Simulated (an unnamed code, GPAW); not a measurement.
# Polarisability and absorbance of two-dimensional PtI2 (model structure), part 2 of 2

Aim: how much light one layer of PtI2 (model structure) absorbs, and at which energies. The cell was made here by substitution or stacking, whether or not such a phase is known. The cell is first relaxed with the unnamed code.

GPAW 26.7.0; DFT, PBE, plane-wave PAW (GPAW data sets), scalar-relativistic, RPA, optical limit.

So far: Starting point; Relaxation.

## (3) Ground state

First the ground state: is it a metal or has it a gap?

This step: DFT, PBE, plane-wave PAW (GPAW data sets), scalar-relativistic, ground state (GPAW 26.7.0).

The cell differs from the one that the last finished run ended in (c 30.520 → 19.272 Å).

Contents of gs.py:

```python
from ase import Atoms
from ase.dft.bandgap import bandgap
from gpaw import GPAW, PW, FermiDirac

atoms = Atoms(['Pt', 'I', 'I'],
              cell=[[4.047245657715, -0.000000002922, 0.000000000000],
                    [2.023622831388, 3.505017553476, 0.000000000000],
                    [0.000000000000, 0.000000000000, 19.272333330000]],
              scaled_positions=[[1.000000000000, 1.000000000000, 0.500000000000],
                                [0.333333333333, 0.333333333333, 0.580549546300],
                                [0.666666666667, 0.666666666667, 0.419450453700]],
              pbc=[True, True, False])
atoms.calc = GPAW(mode=PW(450), xc='PBE', kpts={'size': (6, 6, 1), 'gamma': True},
                  occupations=FermiDirac(0.05), maxiter=150, txt='gs.txt')
print('energy (eV)', atoms.get_potential_energy())
print('Fermi level (eV)', atoms.calc.get_fermi_level())
print('valence electrons', atoms.calc.get_number_of_electrons())
print('gap (eV)', bandgap(atoms.calc, output=None)[0])
print('direct gap (eV)', bandgap(atoms.calc, direct=True, output=None)[0])
atoms.calc.write('gs.gpw')
```

On the command line:

```bash
> OMP_NUM_THREADS=1 python gs.py
```

Numbers of over 12 decimals in the logs are rounded to 6 here.

The log of the run:

```text
__  _  _
 | _ |_)|_||  |
 |__||  | ||/\| - 26.7.0

Versions:
  Python: 3.12.14
  ASE:    3.29.0
  Numpy:  2.5.5
  Scipy:  1.18.1
  Libxc:  7.0.0

Input parameters:
  mode=PW(ecut=450.000000),
  kpts=MonkhorstPack(size=(6, 6, 1), gamma=True),
  maxiter=150,
  occupations=Occupations(name='fermi-dirac', width=0.05, fixmagmom=False),
  xc=XC(name='PBE')

Diagonalizing LCAO Hamiltonian
Converting LCAO to pw mode

       I
                   Pt

             I

Atoms  # Å, Bohr magnetons
|   | symbol |        x |        y |         z |    initial magnetic moments |
| 0 |     Pt | 6.070868 | 3.505018 |  9.636167 | ( 0.0000,  0.0000,  0.0000) |
| 1 |      I | 2.023623 | 1.168339 | 11.188544 | ( 0.0000,  0.0000,  0.0000) |
| 2 |      I | 4.047246 | 2.336678 |  8.083789 | ( 0.0000,  0.0000,  0.0000) |

Unit cell  # Å
| periodic |        x |         y |         z |   lengths |    angles |
|      yes | 4.047246 | -0.000000 |  0.000000 |  4.047246 | 90.000000 |
|      yes | 2.023623 |  3.505018 |  0.000000 |  4.047246 | 90.000000 |
|       no | 0.000000 |  0.000000 | 19.272333 | 19.272333 | 60.000000 |

Number of symmetries: 12
Symmetry operations  # r_c * U_cc + t_c -> r_c
|    | kind |            matrix            |
|  0 |  C2  |  1, 0, 0,  1,-1, 0,  0, 0,-1 |
|  1 |  E   |  1, 0, 0,  0, 1, 0,  0, 0, 1 |
|  2 |  S6  |  1,-1, 0,  1, 0, 0,  0, 0,-1 |
|  3 |  σ   |  1,-1, 0,  0,-1, 0,  0, 0, 1 |
|  4 |  σ   |  0, 1, 0,  1, 0, 0,  0, 0, 1 |
|  5 |  S6  |  0, 1, 0, -1, 1, 0,  0, 0,-1 |
|  6 |  C3  |  0,-1, 0,  1,-1, 0,  0, 0, 1 |
|  7 |  C2  |  0,-1, 0, -1, 0, 0,  0, 0,-1 |
|  8 |  C2  | -1, 1, 0,  0, 1, 0,  0, 0,-1 |
|  9 |  C3  | -1, 1, 0, -1, 0, 0,  0, 0, 1 |
| 10 |  i   | -1, 0, 0,  0,-1, 0,  0, 0,-1 |
| 11 |  σ   | -1, 0, 0, -1, 1, 0,  0, 0, 1 |

BZ-sampling:
  Number of BZ points: 36
  Number of IBZ points: 7

  Monkhorst-Pack size: [6, 6, 1]
  Monkhorst-Pack shift: [0.083333, 0.083333, 0.0]

K-points  # in reciprocal-cell coordinates
|   |                                coordinates |     weight |
| 0 | (  0.00000000,   0.00000000,   0.00000000) | 0.02777778 |
| 1 | (  0.16666667,   0.16666667,   0.00000000) | 0.16666667 |
| 2 | (  0.33333333,  -0.33333333,   0.00000000) | 0.05555556 |
| 3 | (  0.33333333,   0.16666667,   0.00000000) | 0.16666667 |
| 4 | (  0.33333333,   0.33333333,   0.00000000) | 0.16666667 |
| 5 | (  0.50000000,   0.33333333,   0.00000000) | 0.33333333 |
| 6 | (  0.50000000,   0.50000000,   0.00000000) | 0.08333333 |

Plane wave coefficients: 5953
Cutoff: 450.000000 eV

Spin-components: 1 (collinear spins)
Bands:           20
Projectors:      16
Spin-degeneracy: 2
Datatype:        complex128

Parallelization:
  kpt:    1
  domain: 1
  band:   1

Density:
  Valence electrons: 30.0
  Components: 1
  Grid points: [20 20 96]
  Charge: 0.0  # |e|

Potential:
  Grid points: [20 20 96]

species:
  Pt:
    name:    Platinum
    id:
    Z:       78.0
    valence: 16
    core:    62
    charge:  0.0  # [|e|]
    compensation charges:
      type: gauss
      rc: 0.41  # [Å]
      lmax: 2
    cutoffs:
      filter: 2.26  # [Å]
      core: 2.26  # [Å]
    projectors
    | kind |    occ | energy [eV] | rcut [Å] |
    |   6s |  1.000 |      -5.628 |    1.307 |
    |   5p |  6.000 |     -56.051 |    1.371 |
    |   6p |  0.000 |      -0.845 |    1.371 |
    |   5d |  9.000 |      -6.153 |    1.307 |
    |    s |        |      21.583 |    1.307 |
    |    d |        |      21.058 |    1.307 |

    Using partial waves for Pt as LCAO basis

  I:
    name:    Iodine
    id:
    Z:       53.0
    valence: 7
    core:    46
    charge:  0.0  # [|e|]
    compensation charges:
      type: gauss
      rc: 0.37  # [Å]
      lmax: 2
    cutoffs:
      filter: 2.06  # [Å]
      core: 2.90  # [Å]
    projectors
    | kind |    occ | energy [eV] | rcut [Å] |
    |   5s |  2.000 |     -17.382 |    1.164 |
    |   5p |  5.000 |      -7.088 |    1.164 |
    |    s |        |       9.829 |    1.164 |
    |    p |        |      20.123 |    1.164 |
    |    d |        |       0.000 |    1.164 |

    Using partial waves for I as LCAO basis

Reference energy: -887456.954100  # eV

eigensolver:
  PPCG
  Converge bands: occupied
  niter=2

density mixing:
  MSR1-Mixer
  Pratt-step length: 0.05
  Maximum mixing coefficient: 0.75
  Old densities: 10
  SVD Regularization: 0.005
  Good broyden scale: 1.0
  Trust region scale: 1.0
  Backstep threshold: 4.0
  History deletion threshold: 6.0
  Fourier metric: weight=20.0, sigma=0.015

occupation numbers:
  Fermi-Dirac:
    width: 0.0500  # eV

poisson solver:
  ecut: 3600.000000  # eV

xc functional:
  name: PBE with 2 nearest neighbor stencil

convergence criteria:
- Maximum [total energy] change in last 3 cyles: 0.0005 eV / valence electron
- Maximum integral of absolute [dens]ity change: 0.0001 electrons / valence electron
- Maximum integral of absolute [eigenst]ate change: 4e-08 eV^2 / valence electron
maximum number of iterations: 150

SCF iterations
|iter     |      energy | eigst |  dens |
|iter:   1||   -9.170304 | +0.05 |       |
|iter:   2||   -9.156378 | -1.82 | -1.43 |
|iter:   3||   -9.057664 | -1.69 | -1.46 |
|iter:   4||   -9.058661 | -2.23 | -1.94 |
|iter:   5||   -9.051052c| -2.67 | -2.11 |
|iter:   6||   -9.051176c| -3.42 | -2.49 |
|iter:   7||   -9.051250c| -4.04 | -3.20 |
|iter:   8||   -9.051258c| -4.52 | -4.14c|
|iter:   9||   -9.051259c| -4.99 | -4.59c|
|iter:  10||   -9.051260c| -5.41 | -4.97c|
|iter:  11||   -9.051260c| -5.91 | -5.44c|
|iter:  12||   -9.051260c| -6.43 | -5.99c|
|iter:  13||   -9.051260c| -6.91 | -6.35c|
|iter:  14||   -9.051260c| -7.35 | -6.36c|
|iter:  15||   -9.051260c| -7.67c| -6.92c|

Converged in 15 steps
Energy contributions relative to reference atoms: (reference = -887456.954100)

Energy contributions:
  Kinetic:          -0.785521
  Coulomb:           0.598359
  Zero:             -0.609815
  External:          0.000000
  Xc:               -8.238807
  Entropy:          -0.030953
  Spinorbit:         0.000000
  ----------------------------
  Free energy:      -9.066736
  Extrapolated:     -9.051260

dipole moment: (-20.433105, -11.797059, 0.000172)  # |e|*Ang

Fermi level: -1.092
Eigenvalues  # (at kpt = [0.000, 0.000, 0.000])
| band index |      eig [eV] | occ [0-2] |
|          0 |       -53.509 |     2.000 |
|        ... |               |           |
|          6 |        -5.843 |     2.000 |
|          7 |        -5.843 |     2.000 |
|          8 |        -3.880 |     2.000 |
|          9 |        -3.880 |     2.000 |
|         10 |        -3.578 |     2.000 |
|         11 |        -3.330 |     2.000 |
|         12 |        -2.896 |     2.000 |
|         13 |        -2.896 |     2.000 |
|         14 |        -0.514 |     0.000 |
|         15 |        -0.514 |     0.000 |
|         16 |         1.568 |     0.000 |
|         17 |         2.662 |     0.000 |
|         18 |         3.074 |     0.000 |
|         19 |         3.282 |     0.000 |

No gap
No difference between direct/indirect transitions
vacuum-level: 3.519  # V

--- standard output ---
energy (eV) -9.051260
Fermi level (eV) -1.091827
valence electrons 30.0
gap (eV) 0.0
direct gap (eV) 0.0
```

Read-outs, printed or worked out from the files:

| Property | Result |
| --- | --- |
| energy | -9.051 eV |
| Fermi energy | -1.092 eV |
| electrons | 30 |

There are states at the Fermi level within the smearing, so the occupations stay smeared and the carriers get a Drude term.

## (4) Bands for the response

At the fixed density, many empty bands are solved on the mesh of the response, since the spectrum sums over them.

This step: DFT, PBE, plane-wave PAW (GPAW data sets), scalar-relativistic, bands at fixed density (GPAW 26.7.0).

Contents of nscf.py:

```python
from ase.dft.bandgap import bandgap
from gpaw import GPAW, FermiDirac

calc = GPAW('gs.gpw').fixed_density(kpts={'size': (24, 24, 1), 'gamma': True}, nbands=63, convergence={'bands': 57},
                                    occupations=FermiDirac(0.05), txt='nscf.txt')
print('gap (eV)', bandgap(calc, output=None)[0])
print('direct gap (eV)', bandgap(calc, direct=True, output=None)[0])
print('top band over the Fermi level (eV)', min(calc.get_eigenvalues(kpt=k)[56] for k in range(len(calc.get_ibz_k_points()))) - calc.get_fermi_level())
calc.write('full.gpw', mode='all')
```

On the command line:

```bash
> OMP_NUM_THREADS=1 python nscf.py
```

The log of the run:

```text
Diagonalizing LCAO Hamiltonian
Converting LCAO to pw mode
convergence criteria:
- Maximum integral of absolute [eigenst]ate change: 4e-08 eV^2 / valence electron
maximum number of iterations: 150

SCF iterations
|iter     |      energy | eigst |  dens |
|iter:   1||             | +3.51 |       |
|iter:   2||             | +2.09 |       |
|iter:   3||             | +1.11 |       |
|iter:   4||             | -0.15 |       |
|iter:   5||             | -1.15 |       |
|iter:   6||             | -2.06 |       |
|iter:   7||             | -2.81 |       |
|iter:   8||             | -3.61 |       |
|iter:   9||             | -4.28 |       |
|iter:  10||             | -5.04 |       |
|iter:  11||             | -5.69 |       |
|iter:  12||             | -6.37 |       |
|iter:  13||             | -6.95 |       |
|iter:  14||             | -7.50c|       |
SCF steps: 14
  __  _  _
 | _ |_)|_||  |
 |__||  | ||/\| - 26.7.0

Versions:
  Python: 3.12.14
  ASE:    3.29.0
  Numpy:  2.5.5
  Scipy:  1.18.1
  Libxc:  7.0.0

Input parameters:
  mode=PW(ecut=450.000000),
  convergence={'bands': 57},
  gpts=array([20, 20, 96]),
  kpts=MonkhorstPack(size=(24, 24, 1), gamma=True),
  maxiter=150,
  nbands=63,
  occupations=Occupations(name='fermi-dirac', width=0.05, fixmagmom=False),
  parallel={},
  xc=XC(name='PBE')

--- standard output ---
gap (eV) 0.0
direct gap (eV) 0.0
top band over the Fermi level (eV) 17.296767
```

## (5) Dielectric function, RPA

Local fields let the induced charge screen the field inside the cell, which as a rule lowers ε, most along directions where the density is uneven.

This step: DFT, PBE, plane-wave PAW (GPAW data sets), scalar-relativistic, RPA, optical limit (GPAW 26.7.0).

Contents of df.py:

```python
from gpaw.response.df import DielectricFunction

df = DielectricFunction('full.gpw', frequencies={'type': 'nonlinear', 'domega0': 0.03, 'omega2': 8},
                        ecut=50,
                        eta=0.05,
                        nbands=57,
                        truncation='2D',
                        rate=0.03,
                        txt='df.txt')
for direction in ['x', 'z']:
    df.get_polarizability(xc='RPA', direction=direction, filename=f'df_{direction}.csv')
```

On the command line:

```bash
> OMP_NUM_THREADS=1 python df.py
```

The log of the run:

```text
Using integrator: PointIntegrator
NonLinearFrequencyDescriptor(from 0.000 to 71.584 eV, 508 points)
Nonperiodic BCs:  [False False  True]
Using integrator: PointIntegrator
NonLinearFrequencyDescriptor(from 0.000 to 71.584 eV, 508 points)
Nonperiodic BCs:  [False False  True]
Using integrator: PointIntegrator

Calculating chi0 body with:
    Ground state adapter containing:
    Number of spins: 1
    Number of kpoints: 576
    Number of irreducible kpoints: 61
    Number of completely occupied states: 14
    Number of partially occupied states: 16

    Linear response parametrization:
    q_c: [0.0, 0.0, 0.0]
    Number of frequency points: 508
    Planewave cutoff: 50.0
    Number of bands: 57
    Number of planewaves: 221
    Broadening (eta): 0.05

Integrating chi0 body.

Symmetries of q_c:
    Direct symmetries (Uq -> q): 12
    Indirect symmetries (TUq -> q): 0
In total 12 allowed symmetries.

61 groups of equivalent kpoints. 89.409722% reduction.

Integral kind: spectral function

Calculating chi0 optical extensions with:
    Ground state adapter containing:
    Number of spins: 1
    Number of kpoints: 576
    Number of irreducible kpoints: 61
    Number of completely occupied states: 14
    Number of partially occupied states: 16

    Linear response parametrization:
    Number of frequency points: 508
    Planewave cutoff: 50.0
    Number of bands: 57
    Number of planewaves: 221
    Broadening (eta): 0.05
Integrating chi0 head and wings.

Symmetries of q_c:
    Direct symmetries (Uq -> q): 12
    Indirect symmetries (TUq -> q): 0
In total 12 allowed symmetries.

61 groups of equivalent kpoints. 89.409722% reduction.

Integral kind: spectral function wings

Calculating drude chi0 with:
    Number of frequency points:508
    Plasma frequency decay rate: 0.03 eV

    Ground state adapter containing:
    Number of spins: 1
    Number of kpoints: 576
    Number of irreducible kpoints: 61
    Number of completely occupied states: 14
    Number of partially occupied states: 16

Symmetries of q_c:
    Direct symmetries (Uq -> q): 12
    Indirect symmetries (TUq -> q): 0
In total 12 allowed symmetries.

61 groups of equivalent kpoints. 89.409722% reduction.

Integral kind: intraband
Plasma frequency:
[[2.21+0.j 0.  +0.j 0.  +0.j]
 [0.  +0.j 2.21+0.j 0.  -0.j]
 [0.  +0.j 0.  -0.j 0.05+0.j]]
```

The absorbance of the free sheet, E ∥ x has structure finer than the step of the table below, so its rows give means over 1 eV, whole bins alone (the curve runs from 0.305 to 17.3 eV). Peaks (eV: height): 0.4: 16.5, 5.0: 16.3, 7.2: 9.46, 9.1: 10.2, 10.1: 10.6, 11.0: 10.3, 14.2: 6.76.

Sum at mesh points, not converged in k. Absorbance of the free sheet, E ∥ x against photon energy; means over each step:

| photon energy (eV) | absorbance of the free sheet, E ∥ x (%) |
| --- | --- |
| 1 | 1.50 |
| 2 | 3.79 |
| 3 | 4.64 |
| 4 | 3.81 |
| 5 | 13.4 |
| 6 | 6.17 |
| 7 | 7.73 |
| 8 | 6.25 |
| 9 | 8.02 |
| 10 | 8.89 |
| 11 | 8.30 |
| 12 | 6.83 |
| 13 | 5.24 |
| 14 | 5.49 |
| 15 | 4.77 |
| 16 | 4.04 |

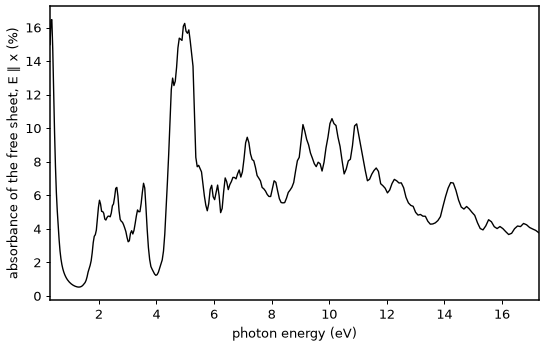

Absorbance of the free sheet, E ∥ x, plotted against photon energy.

The Im polarisability per area has structure finer than the step of the table below, so its rows give means over 1 eV, whole bins alone (the curve runs from 0.305 to 17.3 eV). Peaks (eV: height): E ∥ z 0.4: 0.110, 7.0: 0.226, 13.0: 0.354, 15.7: 0.530.

Sum at mesh points, not converged in k. Im polarisability per area against photon energy; means over each step:

```csv
photon energy (eV),E ∥ x (Å),E ∥ z (Å)
1,3.51,0.00662
2,3.01,0.0132
3,2.60,0.0128
4,1.59,0.0113
5,4.97,0.0757
6,1.73,0.101
7,1.88,0.176
8,1.31,0.153
9,1.52,0.136
10,1.54,0.161
11,1.30,0.196
12,0.963,0.260
13,0.672,0.302
14,0.652,0.269
15,0.527,0.384
16,0.414,0.481
```

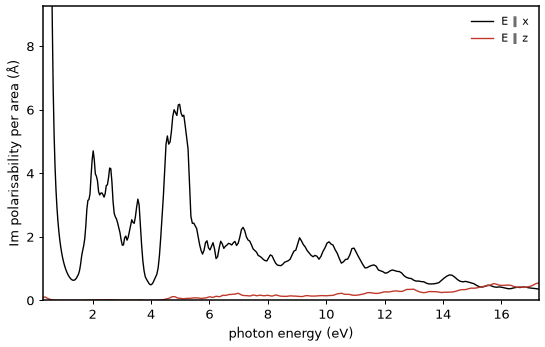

Im polarisability per area, plotted against photon energy. Below 1 eV the curve runs off the scale.

## (6) Summary of results

At this level (PBE, RPA) the PtI2 sheet is metallic or nearly so and absorbs 4.6 % of green light at normal incidence. The carriers' damping of 0.03 eV is typed, not computed; it shapes the response at the lowest energies. The run has no spin polarisation; magnetic order or correlation, untested here, could change the spectrum. Spin-orbit coupling is left out although heavy atoms are present. The curves end at 17 eV, about where the summed bands run out. GPAW gives the polarisability directly, with the Coulomb interaction cut off across the sheet. In this version of GPAW the matrix elements of the optical limit are incomplete, which can lower ε − 1 by up to a tenth where first-row anions or d states rule, and shift it by more in d metals. GPAW's carrier term has the form −ωp²/(ω + i·rate)², which damps like twice the rate and fails at low energy, so the curves leave the lowest energies out. The sum runs over mesh points 0.07 Å⁻¹ apart with no interpolation, so peaks are partly noise of the mesh, and the Drude plasma energy, a sum over the Fermi surface, isn't converged.

[Machine, clock and banner lines and Python warnings are left out of the logs.]

[Logs are printed without paths, hosts, clocks, repeated set-up lines and the standing remarks that a program may print on its own settings, such as how far it seeks lower states.]

[Hosts, paths, dates, database ids (printed as entryN), source tags and the programs' standing remarks are cut or masked in the printed files.]
